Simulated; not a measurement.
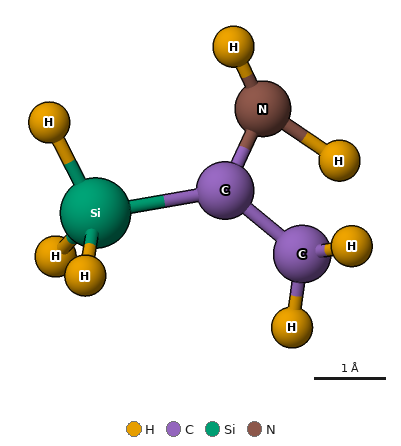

Figure 1. The input geometry (ball-and-stick view, seen on its broad side).

# Run report: C2H7NSi, geometry relaxation

C2H7NSi, computed with RKS PBE0-D4/def2-SVP.

The input holds or restrains some coordinates.

### Input
```yaml
crystal:
  periodic: [false, false, false]
  atoms:
    - {symbol: H, position_ang: [-0.113600, 1.664800, -1.137300]}
    - {symbol: C, position_ang: [1.069300, 0.947900, -0.566700]}
    - {symbol: C, position_ang: [-0.080300, 0.223700, -0.163700]}
    - {symbol: Si, position_ang: [-0.224500, -1.438000, 0.718500]}
    - {symbol: N, position_ang: [-1.090500, 0.930100, -0.650400]}
    - {symbol: H, position_ang: [1.246600, 1.872100, -0.033100]}
    - {symbol: H, position_ang: [1.995600, 0.432900, -0.794700]}
    - {symbol: H, position_ang: [0.725900, -1.459700, 1.832400]}
    - {symbol: H, position_ang: [-1.594100, -1.575200, 1.222800]}
    - {symbol: H, position_ang: [0.070600, -2.506200, -0.236600]}
    - {symbol: H, position_ang: [-2.005200, 0.907600, -0.191300]}
basis:
  gaussian: {orbitals: def2-SVP}
hamiltonian: {xc: pbe0, dispersion: d4}
relax: {f_tol: 0.04, max_steps: 150, escape_saddle: false, constraints: [{distance: [0, 4]}, {distance: [0, 1]}]}
```

Launched with:
```bash
dft run in.yaml --threads 4 --pin off --events-out ev --progress --plain --max-ram 9574MiB
```

### The program's output
```
Functional definition: PBE0
  name "PBE0"
  cite "Adamo & Barone, J. Chem. Phys. 110, 6158 (1999) doi:10.1063/1.478522"
  cite "Perdew, Burke & Ernzerhof, Phys. Rev. Lett. 77, 3865 (1996) doi:10.1103/PhysRevLett.77.3865"
  parent pbe
  parameter a = 0.25
  parameter kappa = 0.804
  parameter beta = 0.06672455060314922
  exchange = (1 - a)*pbe_x(kappa = kappa, mu = beta*pi^2/3) + a*exact_x
  correlation = pbe_c(beta = beta)
1051 factors; integrals over basis functions are off by at most 5.4e-4 eV
mean field evaluation 1: about -11533.6060 eV, gradient 4.8e1 eV
mean field evaluation 2: about -11530.5974 eV, gradient 5.9e1 eV
mean field evaluation 4: about -11539.1969 eV, gradient 4.1e0 eV
mean field evaluation 8: about -11539.2595 eV, gradient 9.6e-2 eV
mean field evaluation 16: about -11539.2595 eV, gradient 4.6e-5 eV
mean field -11539.25951034 eV, -424.0599654141 hartree, gradient 4.6e-5 eV, S^2 0.000000; 0 other end points of the search recorded, 0 dependent functions left out
the calculation of the forces begins
reference -11539.25953730 eV, -424.0599664047 hartree; 20, 20 occupied and 75, 75 virtual orbitals, 1051 factors
relax step   1: F+E_penalty+E_count = -11539.43542282 eV  Δ(F+E_penalty+E_count) = +0.000e0 eV  max|allowed force component| = 5.623e-1 eV/Å  Δτ_max = 0.0000 Å  (25 SCF iters, accepted)
  distance H 0 - N 4 held at 1.315747 Å   reaction = +2.0527e-1 eV/Å
  distance H 0 - C 1 held at 1.496256 Å   reaction = -2.4568e-1 eV/Å
these checks for a lower state are left out or cut short: starts, cluster_reference, orbital_swaps, neighbouring_geometries, increment
1051 factors; integrals over basis functions are off by at most 5.7e-4 eV
mean field -11539.32650075 eV, -424.0624272663 hartree, gradient 1.6e-5 eV, S^2 0.000000; 0 other end points of the search recorded, 0 dependent functions left out
[... from here on the field's lines of each further geometry are left out, up to the last ...]
relax step   2: F+E_penalty+E_count = -11539.50218350 eV  Δ(F+E_penalty+E_count) = -6.676e-2 eV  max|allowed force component| = 5.926e-1 eV/Å  Δτ_max = 0.0786 Å  (30 SCF iters, accepted)
relax step   3: F+E_penalty+E_count = -11539.52627371 eV  Δ(F+E_penalty+E_count) = -2.409e-2 eV  max|allowed force component| = 5.841e-1 eV/Å  Δτ_max = 0.0446 Å  (32 SCF iters, accepted)
relax step   4: F+E_penalty+E_count = -11539.55082301 eV  Δ(F+E_penalty+E_count) = -2.455e-2 eV  max|allowed force component| = 3.600e-1 eV/Å  Δτ_max = 0.0943 Å  (32 SCF iters, accepted)
relax step   5: F+E_penalty+E_count = -11539.55788322 eV  Δ(F+E_penalty+E_count) = -7.060e-3 eV  max|allowed force component| = 7.695e-1 eV/Å  Δτ_max = 0.1708 Å  (31 SCF iters, accepted)
relax step   6: F+E_penalty+E_count = -11539.58781226 eV  Δ(F+E_penalty+E_count) = -2.993e-2 eV  max|allowed force component| = 9.164e-1 eV/Å  Δτ_max = 0.2000 Å  (31 SCF iters, accepted)
relax step   7: F+E_penalty+E_count = -11539.54416820 eV  Δ(F+E_penalty+E_count) = +4.364e-2 eV  max|allowed force component| = 1.631e0 eV/Å  Δτ_max = 0.2000 Å  (30 SCF iters, rejected (line search))
relax step   8: F+E_penalty+E_count = -11539.61027568 eV  Δ(F+E_penalty+E_count) = -2.246e-2 eV  max|allowed force component| = 1.497e-1 eV/Å  Δτ_max = 0.0987 Å  (32 SCF iters, accepted)
relax step   9: F+E_penalty+E_count = -11539.61361460 eV  Δ(F+E_penalty+E_count) = -3.339e-3 eV  max|allowed force component| = 1.950e-1 eV/Å  Δτ_max = 0.0642 Å  (31 SCF iters, accepted)
relax step  10: F+E_penalty+E_count = -11539.61622577 eV  Δ(F+E_penalty+E_count) = -2.611e-3 eV  max|allowed force component| = 1.889e-1 eV/Å  Δτ_max = 0.0430 Å  (31 SCF iters, accepted)
the calculation of the forces begins
reference -11539.44263865 eV, -424.0666952553 hartree; 20, 20 occupied and 75, 75 virtual orbitals, 1051 factors
relax step  11: F+E_penalty+E_count = -11539.61850334 eV  Δ(F+E_penalty+E_count) = -2.278e-3 eV  max|allowed force component| = 3.853e-2 eV/Å  Δτ_max = 0.0460 Å  (31 SCF iters, accepted)
  distance H 0 - N 4 held at 1.315747 Å   reaction = -1.8845e0 eV/Å
  distance H 0 - C 1 held at 1.496256 Å   reaction = +1.4604e0 eV/Å
1051 factors; integrals over basis functions are off by at most 6.0e-4 eV
mean field evaluation 96: about -11539.4426 eV, gradient 9.1e-2 eV
```

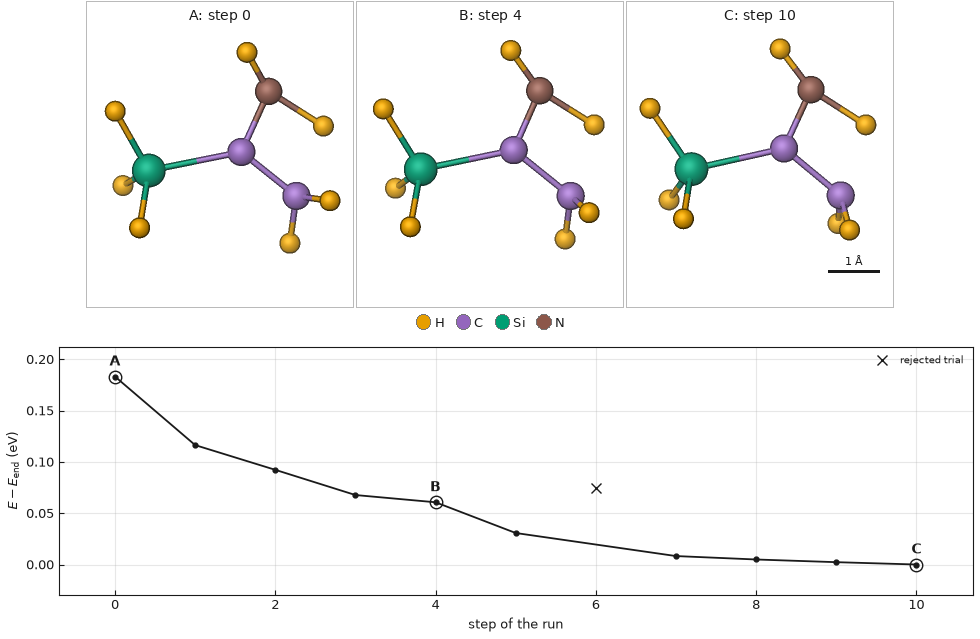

Figure 2. Frames of the restrained relaxation (ball-and-stick view, seen at a tilt) above the curves, on which the letters mark them (the first geometry is step 0 here and step 1 in the log).

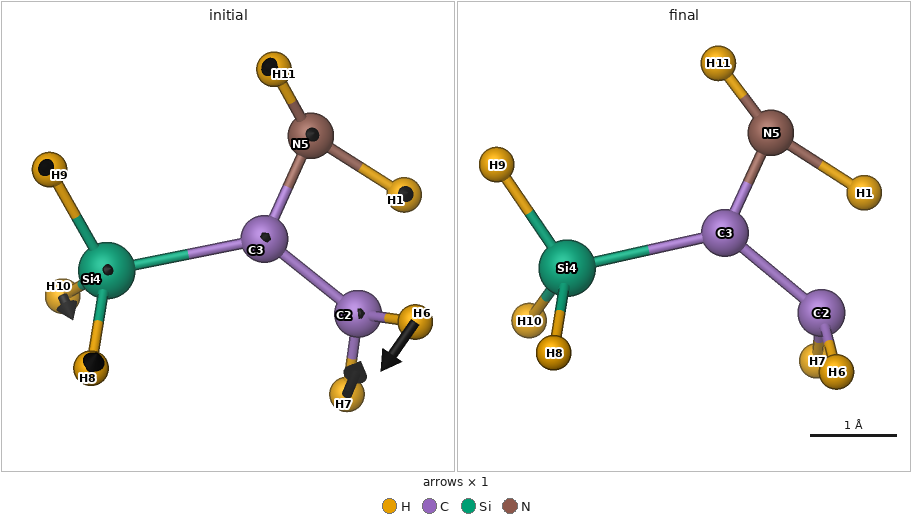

Figure 3. Before (left) and after (right) the restrained relaxation, at one scale (ball-and-stick view, seen at a tilt). The black arrows give the displacements, at true length. H6 moves most after the best rigid fit: 0.71 Å. Largest moves by element: H 0.71 Å, N 0.14 Å, C 0.10 Å, Si 0.09 Å. Distances before and after: C2–C3 1.417 → 1.485 Å, C3–N5 1.325 → 1.290 Å, Si4–H10 1.463 → 1.493 Å, Si4–H9 1.466 → 1.496 Å. Among the angles that change: H1–N5–H11 147.3° → 160.0°, C3–C2–H7 120.7° → 114.5°, C3–Si4–H9 108.3° → 112.1°. Over 10 geometry steps the energy falls by 0.183 eV. Largest force component left free by the constraints: 0.56 eV/Å at the start, 0.039 eV/Å at the end. The line search rejected the trial step at point 6 (counted from 0) and went back. (Atoms are counted from 1 in the order of the input.)

```
mean field -11539.44261176 eV, -424.0666942669 hartree, gradient 1.8e-5 eV, S^2 0.000000; 1 other end points of the search recorded, 0 dependent functions left out
the calculation of the forces begins
reference -11539.44263865 eV, -424.0666952553 hartree; 20, 20 occupied and 75, 75 virtual orbitals, 1051 factors
Total energy: -11539.61853023 eV, -424.0731591517 hartree
Atom 0 at    -0.138608     1.776448    -1.017965 Å, force     2.599222     0.339260    -0.233906 eV/Å
Atom 1 at     1.085091     1.024837    -0.597937 Å, force    -1.197230     0.734212    -0.418148 eV/Å
Atom 2 at    -0.137008     0.299037    -0.167387 Å, force    -0.011070     0.006073     0.002807 eV/Å
Atom 3 at    -0.249248    -1.352684     0.765905 Å, force    -0.001339    -0.006189     0.001965 eV/Å
Atom 4 at    -1.123146     1.028401    -0.568187 Å, force    -1.375360    -1.109936     0.665669 eV/Å
Atom 5 at     1.697224     1.396132     0.239720 Å, force     0.001669     0.009926     0.017855 eV/Å
Atom 6 at     1.715445     0.473116    -1.313740 Å, force    -0.008022    -0.003923    -0.019425 eV/Å
Atom 7 at     0.530325    -1.226452     2.032199 Å, force    -0.010079     0.002086    -0.009887 eV/Å
Atom 8 at    -1.662538    -1.727663     1.080426 Å, force     0.008552    -0.000157    -0.002530 eV/Å
Atom 9 at     0.366550    -2.403828    -0.096823 Å, force    -0.001284     0.008704     0.007579 eV/Å
Atom 10 at    -2.084287     0.712658    -0.356311 Å, force    -0.005057     0.019944    -0.011978 eV/Å
Dipole moment:    -0.293163    -0.327085     0.201203 e Å
```

### Trajectory as extended XYZ (Å, eV, eV/Å), 11 frames, from step=1 to step=11
```
11
Properties=species:S:1:pos:R:3:forces:R:3 step=1 energy=-11539.43542
H    -0.1136    1.6648   -1.1373   -0.2540  -0.4147  -0.0132
C     1.0693    0.9479   -0.5667    0.6200  -0.2805  -0.2720
C    -0.0803    0.2237   -0.1637   -0.4442   0.4111  -0.4139
Si   -0.2245   -1.4380    0.7185    0.0343   0.5623  -0.0318
N    -1.0905    0.9301   -0.6504   -0.1211   0.2316   0.0009
H     1.2466    1.8721   -0.0331   -0.0472   0.4452   0.5025
H     1.9956    0.4329   -0.7947    0.4967  -0.1826  -0.1663
H     0.7259   -1.4597    1.8324    0.3302  -0.1278   0.4097
H    -1.5941   -1.5752    1.2228   -0.5120  -0.1167   0.1811
H     0.0706   -2.5062   -0.2366    0.1354  -0.4233  -0.3543
H    -2.0052    0.9076   -0.1913   -0.2379  -0.1046   0.1572
11
Properties=species:S:1:pos:R:3:forces:R:3 step=2 energy=-11539.50218
H    -0.1163    1.6305   -1.1764    0.1785   0.0842   0.0619
C     1.0831    0.9603   -0.5838    0.2271   0.0370  -0.4106
C    -0.0827    0.2183   -0.2253   -0.5926   0.3706   0.4091
Si   -0.2272   -1.4168    0.7198    0.0130   0.0545  -0.0800
N    -1.1085    0.9430   -0.6528    0.2252  -0.1582   0.0537
H     1.2391    1.8503    0.0421   -0.1053  -0.0501   0.0831
H     2.0280    0.4594   -0.8243    0.0558  -0.0244  -0.0826
H     0.7296   -1.4692    1.8540    0.0786   0.0199   0.0961
H    -1.6157   -1.5758    1.2275   -0.1387  -0.0171   0.0384
H     0.0791   -2.5167   -0.2284    0.0417  -0.1489  -0.0911
H    -2.0086    0.9167   -0.1525    0.0169  -0.1676  -0.0781
11
Properties=species:S:1:pos:R:3:forces:R:3 step=3 energy=-11539.52627
H    -0.1173    1.6440   -1.1600    0.4583   0.0512  -0.1164
C     1.0888    0.9637   -0.5933    0.0228   0.3579  -0.2150
C    -0.0854    0.2410   -0.1983   -0.5841   0.0949   0.0234
Si   -0.2285   -1.4092    0.7264   -0.0264  -0.0555   0.0268
N    -1.1106    0.9468   -0.6516    0.1521  -0.2598   0.3575
H     1.2658    1.8398    0.0538   -0.0342  -0.1431   0.0071
H     2.0245    0.4513   -0.8617   -0.0876   0.0171  -0.0118
H     0.7301   -1.4711    1.8686   -0.0211   0.0273  -0.0070
H    -1.6270   -1.5820    1.2275    0.0129  -0.0028  -0.0027
H     0.0871   -2.5133   -0.2299    0.0090   0.0270  -0.0009
H    -2.0277    0.8889   -0.1817    0.0983  -0.1143  -0.0609
11
Properties=species:S:1:pos:R:3:forces:R:3 step=4 energy=-11539.55082
H    -0.1225    1.6542   -1.1626    1.1468   0.1351  -0.1650
C     1.0934    0.9796   -0.6100   -0.3943   0.6477  -0.1074
C    -0.0921    0.2575   -0.1886   -0.3294  -0.0889  -0.1144
Si   -0.2351   -1.3969    0.7327   -0.0143  -0.0946   0.1007
N    -1.1074    0.9557   -0.6399   -0.4677  -0.4602   0.5670
H     1.3122    1.7885    0.1179    0.0183  -0.2440  -0.1465
H     2.0079    0.4520   -0.9261   -0.1466   0.0326   0.0153
H     0.7201   -1.4461    1.8841   -0.0757   0.0174  -0.0682
H    -1.6390   -1.5859    1.2280    0.0959  -0.0025  -0.0355
H     0.1033   -2.4980   -0.2282   -0.0185   0.1157   0.0625
H    -2.0411    0.8395   -0.2074    0.1853  -0.0584  -0.1085
11
Properties=species:S:1:pos:R:3:forces:R:3 step=5 energy=-11539.55788
H    -0.1320    1.6781   -1.1605    2.0098   0.2584  -0.1657
C     1.0969    1.0088   -0.6307   -0.7302   0.9796   0.4180
C    -0.1046    0.2757   -0.1817    0.2328  -0.2149  -0.1471
Si   -0.2449   -1.3765    0.7482    0.0226  -0.0656   0.0744
N    -1.1021    0.9730   -0.6192   -1.7343  -0.7852   0.7014
H     1.4031    1.6893    0.2231   -0.0556  -0.5414  -0.7357
H     1.9658    0.4558   -1.0386   -0.2603   0.1192   0.0874
H     0.6970   -1.4015    1.9108   -0.0721   0.0117  -0.0716
H    -1.6497   -1.5997    1.2268    0.0986   0.0052  -0.0390
H     0.1315   -2.4599   -0.2186   -0.0225   0.0987   0.0821
H    -2.0612    0.7569   -0.2597    0.5112   0.1343  -0.2043
11
Properties=species:S:1:pos:R:3:forces:R:3 step=6 energy=-11539.58781
H    -0.1307    1.7252   -1.1122    2.2639   0.2497  -0.1058
C     1.0859    1.0167   -0.6056   -1.0206   0.4732  -0.3478
C    -0.1248    0.2822   -0.1868   -0.9164   0.5455  -0.3243
Si   -0.2480   -1.3578    0.7571   -0.0828  -0.1097   0.0495
N    -1.1199    1.0065   -0.6265   -0.4571  -1.2518   0.8705
H     1.5185    1.5324    0.2685    0.0929   0.0808  -0.0529
H     1.8557    0.4279   -1.1267    0.0521   0.0398  -0.0486
H     0.6582   -1.2870    1.9371    0.0299  -0.0346   0.0191
H    -1.6331   -1.7139    1.2231    0.1113   0.1376  -0.0988
H     0.2151   -2.4050   -0.1989    0.0586  -0.0470   0.0329
H    -2.0772    0.7729   -0.3292   -0.1317  -0.0834   0.0063
11
Properties=species:S:1:pos:R:3:forces:R:3 step=7 energy=-11539.54417 accepted=F
H    -0.1399    1.7588   -1.0344    2.5144   0.5598  -0.3331
C     1.0568    0.9909   -0.5686    0.3764   1.6573  -0.9932
C    -0.1532    0.3241   -0.1902   -0.4265  -1.6313   0.9621
Si   -0.2244   -1.3215    0.7478   -0.2437  -0.1526   0.0776
N    -1.1398    1.0240   -0.5968   -1.8598  -0.5023   0.3032
H     1.6501    1.3821    0.2768   -0.1575   0.0430   0.0322
H     1.7469    0.4319   -1.2277   -0.2204   0.0030  -0.0303
H     0.6024   -1.2309    1.9814    0.0749   0.0543   0.0262
H    -1.6208   -1.6788    1.1320   -0.0825  -0.0521   0.0260
H     0.3169   -2.3836   -0.1438    0.0684  -0.0270  -0.0524
H    -2.0950    0.7029   -0.3766   -0.0438   0.0479  -0.0184
11
Properties=species:S:1:pos:R:3:forces:R:3 step=8 energy=-11539.61028
H    -0.1344    1.7427   -1.0671    2.5239   0.3624  -0.2074
C     1.0826    1.0148   -0.5899   -1.0487   0.6898  -0.4218
C    -0.1489    0.2922   -0.1793    0.1496  -0.0516   0.0673
Si   -0.2496   -1.3548    0.7591   -0.0193  -0.0259  -0.0102
N    -1.1282    1.0153   -0.6039   -1.3604  -0.9727   0.6062
H     1.6031    1.4816    0.2694   -0.0934  -0.0702  -0.1049
H     1.8055    0.4404   -1.1995   -0.1497   0.0711   0.0507
H     0.6325   -1.2686    1.9571   -0.0200   0.0067   0.0383
H    -1.6485   -1.6908    1.1740    0.0426  -0.0046  -0.0186
H     0.2778   -2.4077   -0.1589   -0.0232  -0.0089   0.0073
H    -2.0921    0.7348   -0.3612   -0.0014   0.0038  -0.0069
11
Properties=species:S:1:pos:R:3:forces:R:3 step=9 energy=-11539.61362
H    -0.1360    1.7629   -1.0447    2.5595   0.3015  -0.2392
C     1.0797    1.0169   -0.5927   -0.9039   0.8243  -0.4228
C    -0.1446    0.2998   -0.1701    0.0652  -0.1473  -0.0145
Si   -0.2409   -1.3521    0.7614   -0.0973  -0.0405   0.0426
N    -1.1247    1.0218   -0.5925   -1.4762  -0.9979   0.6510
H     1.6387    1.4482    0.2588   -0.0433  -0.0532  -0.0783
H     1.7656    0.4487   -1.2490   -0.1225   0.0668   0.0716
H     0.5897   -1.2532    1.9970    0.0062   0.0043  -0.0241
H    -1.6448   -1.7075    1.1360    0.0020   0.0047  -0.0042
H     0.3055   -2.4118   -0.1374    0.0299   0.0294   0.0092
H    -2.0884    0.7264   -0.3669   -0.0197   0.0078   0.0088
11
Properties=species:S:1:pos:R:3:forces:R:3 step=10 energy=-11539.61623
H    -0.1371    1.7669   -1.0378    2.5721   0.3277  -0.1810
C     1.0801    1.0183   -0.5941   -0.9271   0.7683  -0.5232
C    -0.1410    0.2957   -0.1747   -0.0378  -0.0652   0.0706
Si   -0.2448   -1.3536    0.7616   -0.0230  -0.0156   0.0307
N    -1.1232    1.0258   -0.5801   -1.4737  -1.0396   0.6404
H     1.6603    1.4175    0.2570   -0.0280  -0.0210  -0.0625
H     1.7414    0.4606   -1.2818   -0.0621   0.0471   0.0684
H     0.5616   -1.2362    2.0135   -0.0186   0.0019  -0.0357
H    -1.6543   -1.7148    1.1075    0.0082  -0.0129  -0.0071
H     0.3433   -2.4080   -0.1173   -0.0037   0.0158   0.0167
H    -2.0865    0.7279   -0.3539   -0.0064  -0.0064  -0.0174
11
Properties=species:S:1:pos:R:3:forces:R:3 step=11 energy=-11539.61850
H    -0.1386    1.7764   -1.0180    2.5992   0.3393  -0.2339
C     1.0851    1.0248   -0.5979   -1.1972   0.7342  -0.4181
C    -0.1370    0.2990   -0.1674   -0.0111   0.0061   0.0028
Si   -0.2492   -1.3527    0.7659   -0.0013  -0.0062   0.0020
N    -1.1231    1.0284   -0.5682   -1.3754  -1.1099   0.6657
H     1.6972    1.3961    0.2397    0.0017   0.0099   0.0179
H     1.7154    0.4731   -1.3137   -0.0080  -0.0039  -0.0194
H     0.5303   -1.2265    2.0322   -0.0101   0.0021  -0.0099
H    -1.6625   -1.7277    1.0804    0.0086  -0.0002  -0.0025
H     0.3665   -2.4038   -0.0968   -0.0013   0.0087   0.0076
H    -2.0843    0.7127   -0.3563   -0.0051   0.0199  -0.0120
```

### Key numbers

```tsv
quantity	value
outcome	converged under the restraints of the input
total energy	−11539.6185 eV
mean-field energy	−11539.4426 eV
dispersion energy	−0.1759 eV
SCF solution under orbital rotations	stable
largest force (length of the vector) at the end, held atoms and coordinates included	2.632 eV/Å
dipole moment	2.32 D
hardware	4 threads of Arm Neoverse V1, 23 GiB of memory available, shared host
wall time	15 s (CPU time 49 s)
peak memory	0.19 GiB
```
